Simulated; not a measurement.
## Run report: Ge2SiH6, molecular dynamics (part 1 of 2)

The run: molecular dynamics of Ge2SiH6. Method and program: UKS PBE-d3bjatm/6-31G*.

The geometry comes from this level: PBE0-D4/def2-TZVP.

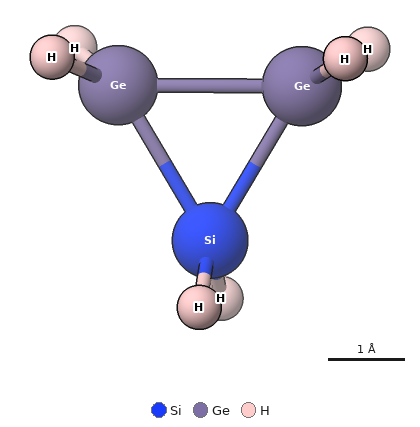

The starting structure (ball-and-stick view, seen on its broad side). Sticks mark near contacts. Bond lengths as drawn: Ge–Ge 2.44 Å, Ge–H 1.53 Å, Ge–Si 2.38 Å and H–Si 1.48 Å.

**Input**
```yaml
crystal:
  periodic: [false, false, false]
  atoms:
    - {symbol: Si, position_ang: [-1.125050, 0.330210, -0.707974]}
    - {symbol: Ge, position_ang: [1.208978, 0.600066, -0.338938]}
    - {symbol: Ge, position_ang: [-0.103081, -0.924679, 1.034898]}
    - {symbol: H, position_ang: [-1.568932, -0.387769, -1.928620]}
    - {symbol: H, position_ang: [-2.033261, 1.444482, -0.339150]}
    - {symbol: H, position_ang: [1.712859, 1.899151, 0.297009]}
    - {symbol: H, position_ang: [2.192654, 0.004097, -1.350440]}
    - {symbol: H, position_ang: [0.097033, -2.431104, 0.843575]}
    - {symbol: H, position_ang: [-0.381201, -0.534454, 2.489649]}
basis:
  gaussian: {orbitals: "6-31G*"}
magnetization: {spin_polarized: true, initial_magnetization: 0}
hamiltonian: {xc: {name: PBE}, dispersion: d3bjatm}
md: {timestep: 2 fs, n_steps: 30, ensemble: nvt_langevin, temperature: 1500, initial_velocities: maxwell_boltzmann, friction: 0.01, seed: 591}
```

Launch command:
```bash
dft run in.yaml --threads 4 --pin off --events-out ev --progress --plain --max-ram 10444MiB
```

**The program's output**
```
Functional definition: PBE
  name "PBE"
  cite "Perdew, Burke & Ernzerhof, Phys. Rev. Lett. 77, 3865 (1996) doi:10.1103/PhysRevLett.77.3865"
  parent pbe
  parameter kappa = 0.804
  parameter beta = 0.06672455060314922
  exchange = pbe_x(kappa = kappa, mu = beta*pi^2/3)
  correlation = pbe_c(beta = beta)
1196 factors; their error is unknown
mean field evaluation 1: about -120972.5371 eV, gradient 1.9e1 eV
mean field evaluation 2: about -120972.7218 eV, gradient 2.0e1 eV
mean field evaluation 4: about -120973.8635 eV, gradient 1.0e0 eV
mean field evaluation 8: about -120973.8171 eV, gradient 1.2e-1 eV
mean field -120973.81709764 eV, -4445.7057793401 hartree, gradient 1.6e-5 eV, S^2 0.000000; 0 other end points of the search recorded, 0 dependent functions left out
the calculation of the forces begins
reference -120973.81714464 eV, -4445.7057810671 hartree; 42, 42 occupied and 59, 59 virtual orbitals, 1196 factors
md step     0: t =     0.00 fs  T =  1333.3 K  F+E_penalty+E_count = -120974.02504125 eV  E_kin = 1.551120 eV  (27 SCF iters)
these checks for a lower state are left out or cut short: starts, cluster_reference, orbital_swaps, neighbouring_geometries, increment
1196 factors; their error is unknown
mean field evaluation 16: about -120973.3360 eV, gradient 3.7e0 eV
mean field -120973.39336137 eV, -4445.6902073191 hartree, gradient 2.3e-5 eV, S^2 0.000000; 0 other end points of the search recorded, 0 dependent functions left out
the calculation of the forces begins
reference -120973.39340833 eV, -4445.6902090451 hartree; 42, 42 occupied and 59, 59 virtual orbitals, 1196 factors
md step     1: t =     2.00 fs  T =  1018.5 K  F+E_penalty+E_count = -120973.60165817 eV  E_kin = 1.184907 eV  (29 SCF iters, 3 dispersion substeps)
[... from here on the SCF iterations and repeated set-up lines of each step are left out, up to the last step ...]
md step     2: t =     4.00 fs  T =   749.7 K  F+E_penalty+E_count = -120973.22408288 eV  E_kin = 0.872185 eV  (28 SCF iters, 3 dispersion substeps)
md step     3: t =     6.00 fs  T =   779.0 K  F+E_penalty+E_count = -120973.41970388 eV  E_kin = 0.906207 eV  (31 SCF iters, 3 dispersion substeps)
md step     4: t =     8.00 fs  T =  1093.8 K  F+E_penalty+E_count = -120973.59033163 eV  E_kin = 1.272406 eV  (29 SCF iters, 3 dispersion substeps)
md step     5: t =    10.00 fs  T =   959.2 K  F+E_penalty+E_count = -120973.43921340 eV  E_kin = 1.115869 eV  (30 SCF iters, 3 dispersion substeps)
md step     6: t =    12.00 fs  T =   704.6 K  F+E_penalty+E_count = -120973.03156255 eV  E_kin = 0.819738 eV  (31 SCF iters, 3 dispersion substeps)
md step     7: t =    14.00 fs  T =   635.5 K  F+E_penalty+E_count = -120973.16648969 eV  E_kin = 0.739314 eV  (27 SCF iters, 3 dispersion substeps)
md step     8: t =    16.00 fs  T =   850.4 K  F+E_penalty+E_count = -120973.49529232 eV  E_kin = 0.989271 eV  (30 SCF iters, 3 dispersion substeps)
md step     9: t =    18.00 fs  T =   905.0 K  F+E_penalty+E_count = -120973.60498174 eV  E_kin = 1.052787 eV  (30 SCF iters, 3 dispersion substeps)
md step    10: t =    20.00 fs  T =   792.4 K  F+E_penalty+E_count = -120973.47625638 eV  E_kin = 0.921870 eV  (30 SCF iters, 3 dispersion substeps)
md step    11: t =    22.00 fs  T =   670.0 K  F+E_penalty+E_count = -120973.28658020 eV  E_kin = 0.779402 eV  (27 SCF iters, 3 dispersion substeps)
md step    12: t =    24.00 fs  T =  1038.8 K  F+E_penalty+E_count = -120973.54783220 eV  E_kin = 1.208447 eV  (29 SCF iters, 3 dispersion substeps)
md step    13: t =    26.00 fs  T =  1027.5 K  F+E_penalty+E_count = -120973.45289470 eV  E_kin = 1.195356 eV  (30 SCF iters, 3 dispersion substeps)
md step    14: t =    28.00 fs  T =   758.9 K  F+E_penalty+E_count = -120973.22514978 eV  E_kin = 0.882916 eV  (28 SCF iters, 3 dispersion substeps)
md step    15: t =    30.00 fs  T =   751.4 K  F+E_penalty+E_count = -120973.19340184 eV  E_kin = 0.874129 eV  (28 SCF iters, 3 dispersion substeps)
md step    16: t =    32.00 fs  T =   767.0 K  F+E_penalty+E_count = -120973.24867327 eV  E_kin = 0.892318 eV  (28 SCF iters, 3 dispersion substeps)
md step    17: t =    34.00 fs  T =   944.1 K  F+E_penalty+E_count = -120973.31267871 eV  E_kin = 1.098308 eV  (27 SCF iters, 3 dispersion substeps)
md step    18: t =    36.00 fs  T =   957.5 K  F+E_penalty+E_count = -120973.34376109 eV  E_kin = 1.113880 eV  (29 SCF iters, 3 dispersion substeps)
md step    19: t =    38.00 fs  T =   767.2 K  F+E_penalty+E_count = -120973.17690607 eV  E_kin = 0.892559 eV  (31 SCF iters, 3 dispersion substeps)
md step    20: t =    40.00 fs  T =   830.2 K  F+E_penalty+E_count = -120973.37286135 eV  E_kin = 0.965783 eV  (28 SCF iters, 3 dispersion substeps)
md step    21: t =    42.00 fs  T =   998.8 K  F+E_penalty+E_count = -120973.41785810 eV  E_kin = 1.161960 eV  (30 SCF iters, 3 dispersion substeps)
md step    22: t =    44.00 fs  T =   854.7 K  F+E_penalty+E_count = -120973.14348220 eV  E_kin = 0.994272 eV  (29 SCF iters, 3 dispersion substeps)
md step    23: t =    46.00 fs  T =   931.8 K  F+E_penalty+E_count = -120973.15239203 eV  E_kin = 1.084035 eV  (30 SCF iters, 3 dispersion substeps)
md step    24: t =    48.00 fs  T =  1054.7 K  F+E_penalty+E_count = -120973.20699646 eV  E_kin = 1.226954 eV  (30 SCF iters, 3 dispersion substeps)
md step    25: t =    50.00 fs  T =   998.6 K  F+E_penalty+E_count = -120973.18090007 eV  E_kin = 1.161758 eV  (27 SCF iters, 3 dispersion substeps)
md step    26: t =    52.00 fs  T =  1255.9 K  F+E_penalty+E_count = -120973.35327616 eV  E_kin = 1.461057 eV  (27 SCF iters, 3 dispersion substeps)
md step    27: t =    54.00 fs  T =  1651.4 K  F+E_penalty+E_count = -120973.61273429 eV  E_kin = 1.921087 eV  (30 SCF iters, 3 dispersion substeps)
md step    28: t =    56.00 fs  T =  1605.8 K  F+E_penalty+E_count = -120973.44768974 eV  E_kin = 1.868065 eV  (29 SCF iters, 5 dispersion substeps)
md step    29: t =    58.00 fs  T =  1710.8 K  F+E_penalty+E_count = -120973.33450682 eV  E_kin = 1.990186 eV  (29 SCF iters, 5 dispersion substeps)
these checks for a lower state are left out or cut short: starts, cluster_reference, orbital_swaps, neighbouring_geometries, increment
1196 factors; their error is unknown
mean field -120973.24065266 eV, -4445.6845953775 hartree, gradient 2.4e-5 eV, S^2 0.000000; 0 other end points of the search recorded, 0 dependent functions left out
the calculation of the forces begins
reference -120973.24069873 eV, -4445.6845970708 hartree; 42, 42 occupied and 59, 59 virtual orbitals, 1196 factors
1196 factors; their error is unknown
mean field evaluation 224: about -120973.2898 eV, gradient 8.6e-2 eV
mean field -120973.24065266 eV, -4445.6845953775 hartree, gradient 2.4e-5 eV, S^2 0.000000; 1 other end points of the search recorded, 0 dependent functions left out
the calculation of the forces begins
reference -120973.24069873 eV, -4445.6845970708 hartree; 42, 42 occupied and 59, 59 virtual orbitals, 1196 factors
md step    30: t =    60.00 fs  T =  1813.9 K  F+E_penalty+E_count = -120973.45026483 eV  E_kin = 2.110143 eV  (29 SCF iters, 5 dispersion substeps)
```

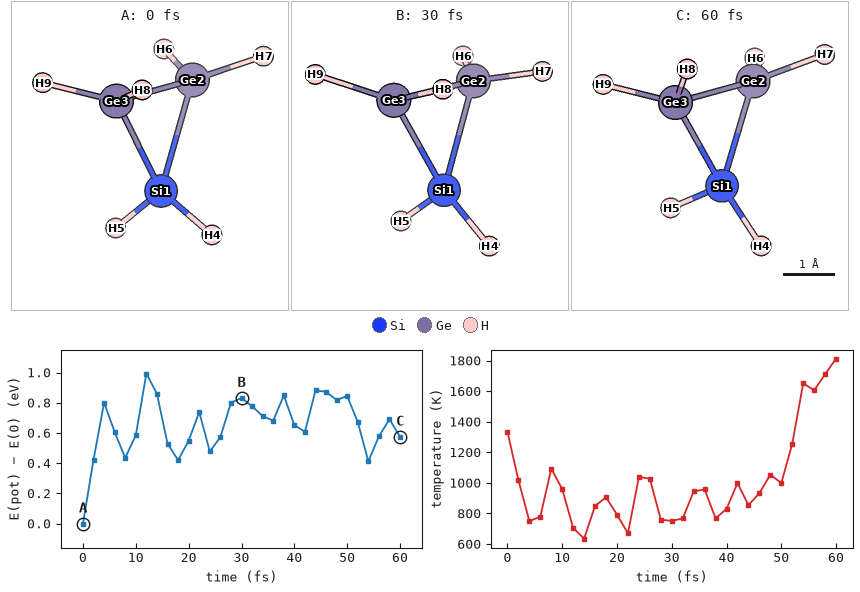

Frames of the molecular dynamics (ball-and-stick, seen at a tilt) above the curves, on which the letters mark them. The trajectory kept here has 31 frames over 60 fs. The temperature starts at 1333 K, ranges from 636 to 1814 K and averages 1118 K over the second half. The potential energy ends 0.575 eV above its first value. After an unweighted best fit of the last frame on the first, the root-mean-square displacement is 0.28 Å.

```
Total energy: -120973.45031091 eV, -4445.6923001763 hartree
Atom 0 at    -1.254488     0.397499    -0.504608 Å, force    -0.760285    -0.168071    -1.653182 eV/Å
Atom 1 at     0.953786     0.833545    -0.188835 Å, force     2.121789    -0.386289    -1.223259 eV/Å
Atom 2 at    -0.175119    -1.180115     0.779211 Å, force    -0.301433     1.793074     1.462272 eV/Å
Atom 3 at    -2.082501     0.235512    -1.730841 Å, force    -0.072504    -0.187596    -0.264481 eV/Å
Atom 4 at    -1.997343     1.209156     0.403851 Å, force    -0.814803     0.725315     1.098395 eV/Å
Atom 5 at     1.495293     2.237605     0.177729 Å, force    -0.077231    -0.004207     0.370849 eV/Å
Atom 6 at     1.957954     0.316613    -1.393437 Å, force    -0.843137     0.302103     0.759726 eV/Å
Atom 7 at     0.445044    -2.461551     0.627320 Å, force     1.011639    -2.056342    -0.638463 eV/Å
Atom 8 at    -0.376797    -0.974649     2.301208 Å, force    -0.264034    -0.017987     0.088142 eV/Å
Dipole moment:    -0.128647    -0.083431     0.010112 e Å
```

**Trajectory as extended XYZ (Å, eV, eV/Å), 22 of the 31 frames kept, from step=0 to step=30**
```
9
Properties=species:S:1:pos:R:3:forces:R:3 step=0 time_fs=0.0 energy=-120974.02504 temperature=1333.3
Si   -1.1251    0.3302   -0.7080   -0.0323   0.0097  -0.0203
Ge    1.2090    0.6001   -0.3389    0.0564   0.0096   0.0050
Ge   -0.1031   -0.9247    1.0349    0.0202  -0.0323   0.0428
H    -1.5689   -0.3878   -1.9286   -0.1030  -0.1175  -0.2289
H    -2.0333    1.4445   -0.3392   -0.1841   0.2016   0.0483
H     1.7129    1.8992    0.2970    0.0959   0.2470   0.1058
H     2.1927    0.0041   -1.3504    0.1836  -0.0991  -0.1947
H     0.0970   -2.4311    0.8436    0.0255  -0.2825  -0.0293
H    -0.3812   -0.5345    2.4896   -0.0620   0.0635   0.2713
9
Properties=species:S:1:pos:R:3:forces:R:3 step=1 time_fs=2.0 energy=-120973.60166 temperature=1018.5
Si   -1.1242    0.3431   -0.6955   -0.9718  -0.0373  -1.3197
Ge    1.2085    0.6040   -0.3377   -0.3527   0.2778   0.4334
Ge   -0.1048   -0.9359    1.0323    0.9508  -1.9741  -3.2072
H    -1.5991   -0.3966   -2.0477    0.3697   0.6970   1.2562
H    -2.0333    1.5325   -0.3141    0.3247  -0.5712  -0.1737
H     1.7615    1.8791    0.2879    0.0204   0.4177   0.2495
H     2.2012    0.1110   -1.3365    0.5892  -0.5135  -0.6960
H     0.2134   -2.5054    0.6964   -0.3445   1.0609   0.3780
H    -0.3775   -0.5789    2.3600   -0.5858   0.6426   3.0795
9
Properties=species:S:1:pos:R:3:forces:R:3 step=3 time_fs=6.0 energy=-120973.41970 temperature=779.0
Si   -1.1266    0.3670   -0.6726   -1.1865   0.3061  -1.8401
Ge    1.2061    0.6058   -0.3380    0.5944   0.7049   0.2541
Ge   -0.1095   -0.9612    1.0221    0.9758  -1.7096  -1.5197
H    -1.6190   -0.2786   -2.1416    0.4475   0.7269   1.8021
H    -1.9786    1.6167   -0.2494    0.4130  -0.8751  -0.2506
H     1.8779    1.8694    0.2880   -0.3900   0.0653   0.1438
H     2.2791    0.2404   -1.3760   -0.0046  -0.5247  -0.2379
H     0.3762   -2.5126    0.4789   -0.7611   1.4354   0.8598
H    -0.4187   -0.6385    2.4598   -0.0884  -0.1293   0.7885
9
Properties=species:S:1:pos:R:3:forces:R:3 step=4 time_fs=8.0 energy=-120973.59033 temperature=1093.8
Si   -1.1306    0.3802   -0.6675   -0.7962   0.5616  -1.2071
Ge    1.2068    0.6078   -0.3380    1.2994   0.8363  -0.0620
Ge   -0.1112   -0.9730    1.0170    0.4841  -0.5946   0.3924
H    -1.6299   -0.1496   -2.0779    0.2311   0.2880   1.1477
H    -1.9293    1.6275   -0.2174    0.2569  -0.6697  -0.1541
H     1.9343    1.8745    0.2862   -0.6039  -0.1729   0.0140
H     2.3190    0.2632   -1.4233   -0.5358  -0.4106   0.2799
H     0.4063   -2.4052    0.4439   -0.6213   0.6109   0.6763
H    -0.4432   -0.6906    2.6003    0.2858  -0.4492  -1.0871
9
Properties=species:S:1:pos:R:3:forces:R:3 step=6 time_fs=12.0 energy=-120973.03156 temperature=704.6
Si   -1.1434    0.4113   -0.6578    1.5709   0.3317   1.9068
Ge    1.2131    0.6131   -0.3371    1.4500   0.5385  -0.3687
Ge   -0.1158   -0.9994    1.0058   -0.8436   2.1806   2.4225
H    -1.6683    0.0790   -1.8865   -1.1486  -0.9720  -2.4106
H    -1.8039    1.6057   -0.1793   -0.5403   0.7469   0.5485
H     2.0049    1.8443    0.2729   -0.6174  -0.0796  -0.0317
H     2.3053    0.2118   -1.4915   -0.8251  -0.2567   0.7149
H     0.4561   -2.2003    0.4571    0.4791  -2.2578  -0.5836
H    -0.4754   -0.8995    2.7645    0.4751  -0.2318  -2.1981
9
Properties=species:S:1:pos:R:3:forces:R:3 step=7 time_fs=14.0 energy=-120973.16649 temperature=635.5
Si   -1.1490    0.4254   -0.6504    1.4453  -0.0249   1.2564
Ge    1.2154    0.6156   -0.3364    0.9202   0.0556  -0.4952
Ge   -0.1194   -1.0110    1.0004   -0.5307   1.3179   2.0649
H    -1.7382    0.1269   -1.8882   -0.9043  -0.7677  -1.7791
H    -1.7723    1.6301   -0.1663   -0.5859   0.8577   0.6717
H     2.0062    1.8064    0.2552   -0.3312   0.3658   0.1504
H     2.2388    0.1891   -1.5184   -0.6232  -0.2743   0.6502
H     0.5051   -2.2228    0.4283    0.1375  -1.4836  -0.3318
H    -0.4804   -1.0174    2.7648    0.4723  -0.0464  -2.1876
```

Time and hardware: the run behind this (9 atoms in its input) needed 55 s on 4 threads of Intel Xeon at 2.8 GHz. The host was shared with other jobs. The program was a development build.
